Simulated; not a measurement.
# Charge state +1 of V_Cl in AgCl (Fm-3m), part 2 of 2

How does the lattice of AgCl (Fm-3m) respond to V_Cl at charge +1, and which states lie at the filling edge? The model is a cell of 54 host atoms with 1 Cl taken out.

Plane-wave PAW DFT, r2SCAN; relaxation and single points of a defect supercell at fixed charge in a uniform background.

So far: The structure; Geometry, r2SCAN.

## 3. Single point

Level of this step: plane-wave PAW DFT, r2SCAN; single point of a charged defect supercell on the structure relaxed with r2SCAN; PAW set soft_1.

Defect states can disperse in a cell of this size, so the energy is taken again at a 2×2×2 shifted mesh, on the relaxed structure. This run also reports how far each state near the gap is spread.

The sampling is now a 2×2×2 shifted mesh.

The input, qp1.point/input.yaml:

```yaml
crystal:
  checkpoint: "../qp1.relax.run"
  host: checkpoint
total_charge: 1
basis:
  ecutwfc: 500
  xc_grid: 2
hamiltonian:
  xc: r2scan
  pseudopotentials: { kind: paw, paw: { folder: soft_1 } }
kpoints:
  mp_grid: { grid: [2, 2, 2], shift: [0.5, 0.5, 0.5] }
scf:
  occupations: { method: fermi_dirac, width: 0.01 }
  max_iter: 60
output:
  forces: true
  eigenvalues: true
  charged_corrections:
    epsilon: 5.33
    static_epsilon: 16.41
    defect_position: [0.5, 0.5, 0.5]
  eigenstates: { localisation: true }
  populations: true
  band_densities: [{ bands: [v1, v1] }, { bands: [c1, c1] }]
  write_density: true
  write_potential: true
  volumetric_format: npy
checkpoint:
  read: "../qp1.relax.run"
  write: "../qp1.point.run"
  compress: false
  write_wavefunctions: false
  write_every: 100000
```

Command:

```console
dft run input.yaml --threads 4 --pin off --max-ram 15073MiB --backend cpu --events-out ev --progress --plain --runs-dir out
```

Numbers of over 12 decimals in the logs are rounded to 6 here.

The log of the run:

```text
[...]
crystal.checkpoint: the structure is that of <dir>, a `relax` run, at its step 3: its result, under r2scan at a charge of 1 e; 53 atoms read, 0 with a starting moment; crystal.structure_sha256 for this input is
[...]
Crystal: 53 atoms, lattice volume = 1151.026 Å³
Basis set: ecut = 500 eV, 29123 PW (Γ), exchange–correlation on 180×180×180 points (8 copies of the dense FFT grid, shifted against one another)
Bands: 417, of which v1, the nominal top of the filled ones, is band 347 counted from 1 (346 counted from 0)
Symmetry: 1 space group operations
[...]
k-points: 4 of 8 (time reversal used)
[...]
Stability of the state it starts from, as read at its close in the unpolarized treatment: not read negative (Ritz values of 1 − χ₀K, real part plus size of imaginary part, from 0.99 to 1.6, by its mixing steps under no symmetry)
[...]
SCF iter   7: F=-233520.060399 eV  HF=-233520.060399 eV  |F-HF|=3.06e-9  |Δ(HF+E_count)|=   1.33e-8  Δρ=8.73e-7  dr2=1.29e-8  dr2_τ=5.29e-10  ethr=1.44e-11  ⟨swp⟩=10.8  Hψ=10861  notcnv=0
SCF 1 converged in 7 iterations: F = -233520.060399 eV  dr2 = 1.29e-8
[...]
SCF converged after 7 iterations
Free energy (F): -233520.060399 eV
[...]
Internal energy: -233520.060399 eV  (E = F + TS)
E sigma→0 (E₀):  -233520.060399 eV
Fermi energy:    8.298465 eV
[...]
--- Forces (eV/Å), atoms counted from 1 ---
  atom   1  Ag     0.00070682    -0.00049586    -0.00162998
  atom   2  Cl    -0.00400123    -0.00119081    -0.00440945
  [... 9 atoms left out ...]
  atom  12  Cl     0.00074300     0.00215069    -0.00003936
  [... 9 atoms left out ...]
  atom  22  Cl    -0.00036512     0.00510312     0.00120349
  [... 3 atoms left out ...]
  atom  26  Cl     0.00076320     0.00310607     0.00343636
  [... 1 atom left out ...]
  atom  28  Ag    -0.00373939    -0.00687125    -0.00870755
  [... 3 atoms left out ...]
  atom  32  Ag    -0.00461172    -0.00685253    -0.00515113
  [... 1 atom left out ...]
  atom  34  Ag     0.00687627     0.00511959     0.00226817
  [... 9 atoms left out ...]
  atom  44  Ag    -0.00608919    -0.00510437    -0.00428663
  atom  45  Cl    -0.00485899     0.00046675    -0.00019994
  atom  46  Ag     0.00668331     0.00882717     0.00683143
  [... 3 atoms left out ...]
  atom  50  Ag     0.00698609     0.00448081     0.00566016
  [... 3 atoms left out ...]
  max |Σ_I F_I| component: 3.17e-3 eV/Å
--- Charged-cell corrections in eV (Makov–Payne, q = +1.000 e, ε = 5.330 of the electrons, 16.410 with the ions) ---
[...]
E_corr1          = +0.372282  (monopole, q²α_M/2εL)
  F Makov-Payne    = n/a  (the rows are of the electrons' constant alone; dft place-levels tells what screens the charge)
[...]
--- Band table (eV) ---
[...]
[... further k-points left out ...]
--- Löwdin populations: 53 sites ---
  site symbol       q [e]
     0     Ag     18.3911
     1     Cl      7.5162
  [... 9 atoms left out ...]
    11     Cl      7.5111
  [... 9 atoms left out ...]
    21     Cl      7.5115
  [... 3 atoms left out ...]
    25     Cl      7.5120
  [... 1 atom left out ...]
    27     Ag     18.3963
  [... 3 atoms left out ...]
    31     Ag     18.3962
  [... 1 atom left out ...]
    33     Ag     18.3962
  [... 9 atoms left out ...]
    43     Ag     18.3962
    44     Cl      7.5111
    45     Ag     18.3963
  [... 3 atoms left out ...]
    49     Ag     18.3963
  [... 3 atoms left out ...]
  spilling = 0.002803 (of n_electrons = 694.000000)
--- Band densities, each state counted as filled ---
  window                                       electrons  max residual (eV)  cut levels
  bands: [v1, v1]                               2.000000             1.9e-9           1
  bands: [c1, c1]                               2.000000             2.7e-4           0
```

Wall time 3.7 min (4 threads of Arm Neoverse V2, shared host); peak memory 9.6 GiB.

The column dr2 measures how far the density is from self-consistency, as an energy; F and HF (Harris–Foulkes) agree once it is small.

Under r2SCAN at a 2×2×2 shifted mesh the largest force component on this structure is 0.01 eV/Å.

States next to the filling edge at the first k-point, on the run's own zero (eigenstates.tsv). The participation number counts the atoms that a state is spread over, of 53; bands count from 0.

| spin | band | energy (eV) | occupation | participation | largest share on | share |
| --- | --- | --- | --- | --- | --- | --- |
| both | 341 | 7.345 | 2.00 | 44.4 | Ag42 | 0.03 |
| both | 342 | 7.411 | 2.00 | 47.1 | Ag52 | 0.04 |
| both | 343 | 7.414 | 2.00 | 47.1 | Ag27 | 0.04 |
| both | 344 | 7.465 | 2.00 | 46.0 | Ag38 | 0.03 |
| both | 345 | 7.479 | 2.00 | 42.0 | Ag17 | 0.03 |
| both | 346 | 7.479 | 2.00 | 41.9 | Ag52 | 0.03 |
| both | 347 | 9.109 | 0.00 | 40.3 | Ag28 | 0.05 |
| both | 348 | 10.499 | 0.00 | 29.1 | Ag28 | 0.07 |
| both | 349 | 10.955 | 0.00 | 40.7 | Ag34 | 0.04 |
| both | 350 | 11.197 | 0.00 | 35.0 | Ag42 | 0.05 |
| both | 351 | 11.199 | 0.00 | 35.0 | Ag25 | 0.06 |

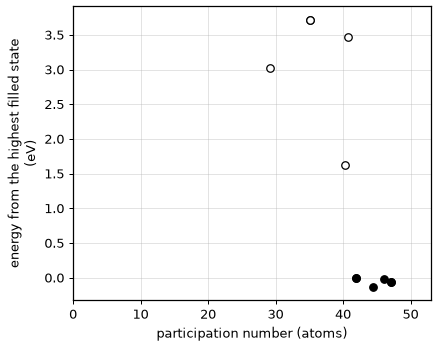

States next to the filling edge at the first k-point: energy against spread. Filled marks are occupied, open marks empty.

Under r2SCAN at the first k-point of a 2×2×2 shifted mesh, the highest filled state is spread over 42 of 53 atoms, and the lowest empty one, 1.63 eV above it, is spread over 40 of 53 atoms.

Löwdin populations of the atoms near the centre, and their excess over far atoms of the same element, which can also hold differences between inequivalent host sites (the log counts sites from 0):

| atom | distance from the centre (Å) | electrons | excess |
| --- | --- | --- | --- |
| Ag28 | 2.80 | 18.396 | 0.006 |
| Ag46 | 2.81 | 18.396 | 0.006 |
| Ag34 | 2.81 | 18.396 | 0.006 |
| Ag32 | 2.81 | 18.396 | 0.006 |
| Ag44 | 2.81 | 18.396 | 0.006 |
| Ag50 | 2.81 | 18.396 | 0.006 |
| Cl45 | 3.79 | 7.511 | -0.011 |
| Cl22 | 3.81 | 7.511 | -0.011 |

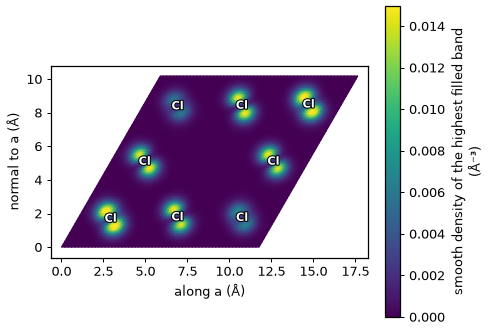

Smooth density of the highest filled band in the ac plane at fractional y = 0.500, through the centre, with atoms of Cl within 0.45 Å of it.

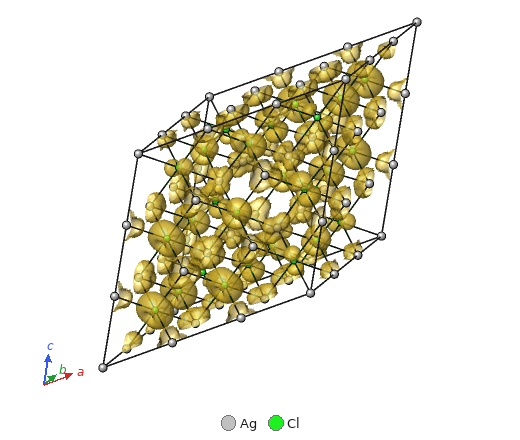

Surface of smooth density of the highest filled band = 0.0052 Å⁻³, which holds about 70 % of the integral of its size. Bonds to atoms that aren't drawn are left out.

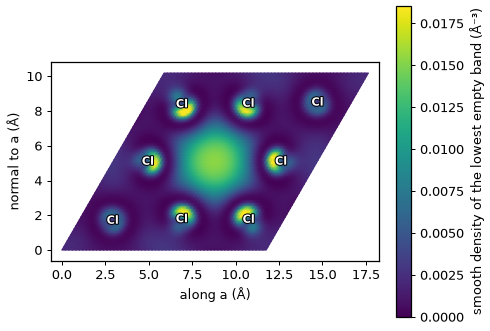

Smooth density of the lowest empty band in the ac plane at fractional y = 0.500, through the centre, with atoms of Cl within 0.45 Å of it.

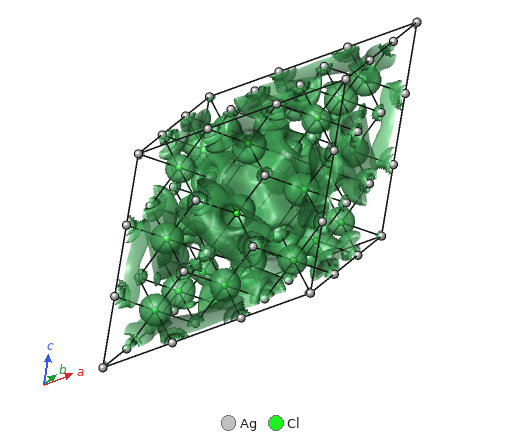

Surface of smooth density of the lowest empty band = 0.0015 Å⁻³, which holds about 70 % of the integral of its size. Bonds to atoms that aren't drawn are left out.

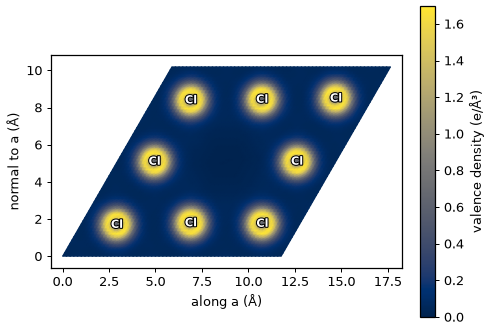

Valence density in the ac plane at fractional y = 0.500, through the centre, with atoms of Cl within 0.45 Å of it. It is the smooth field of the valence electrons, not physical close to the nuclei.

From the caveats of place-levels on the r2SCAN run of this state at a 2×2×2 shifted mesh, each cut to its opening words:

- charge +1: it parts from the run at its places by a charge that spreads by about 2.2 Å along one vector (1.7 Å or more is wide), by its potential at epsilon 5.33, taken [...]
- charge +1: its alignment with the host at atomic sites is doubtful: the cell is too small to show whether the defect's potential has decayed: take a larger one

## 4. Outcome

```yaml
charge: +1
total_moment: none, the run has no spin polarisation
energy_gained_in_the_first_finished_relaxation_of_this_state_as_set_up: 0.33 eV, from the randomly displaced start
largest_displacement_from_the_ideal_sites: 0.13 Å
atoms_nearest_to_the_centre: Ag 2.80, Ag 2.81, Ag 2.81, Ag 2.81, Ag 2.81, Ag 2.81 Å
highest_filled_state_at_the_first_k_point: spread over 42 of 53 atoms
lowest_empty_state_at_the_first_k_point: 1.63 eV above it, spread over 40 of 53 atoms
```

What this shows: At charge +1 the cell relaxes by 0.33 eV from its start (a figure that depends in part on that start) in its first finished relaxation; after the last one (r2SCAN) atoms stand up to 0.13 Å from the ideal sites; at the first k-point the highest filled state is spread over 42 of 53 atoms and the lowest empty one lies 1.63 eV above it. place-levels (r2SCAN) holds charge +1 at 0 μB, and puts (+1/0) at 0.54 eV (no change of the lowest state) above the valence top, with a gap of 1.47 eV. The energy fell by 0.332 eV from the randomly displaced start; against the sites as typed, Cl45 ends farthest off, by 0.13 Å, once the mean shift is taken out. Against a neutral run at the same places, place-levels reads the difference in charge as wide (2.18 Å where it is widest against the cell, wide from 1.66 Å); the carrier so read can be that of either run. What this leaves open: r2SCAN makes the gap too small and tends to spread out bound carriers; spin–orbit coupling, which can matter with heavy atoms, is left out.

[Logs are printed without paths, hosts, clocks, repeated set-up lines and the standing remarks that a program may print on its own settings, such as how far it seeks lower states.]

[Hosts, paths, dates, database ids (printed as entryN), source tags and the programs' standing remarks are cut or masked in the printed files.]

[A defect's name tells the site on which it was built; relaxed atoms can leave that site.]

[For some hosts the program warned that the k-mesh of the response run may be too coarse for force constants and the static dielectric constant; such warnings are not shown here.]
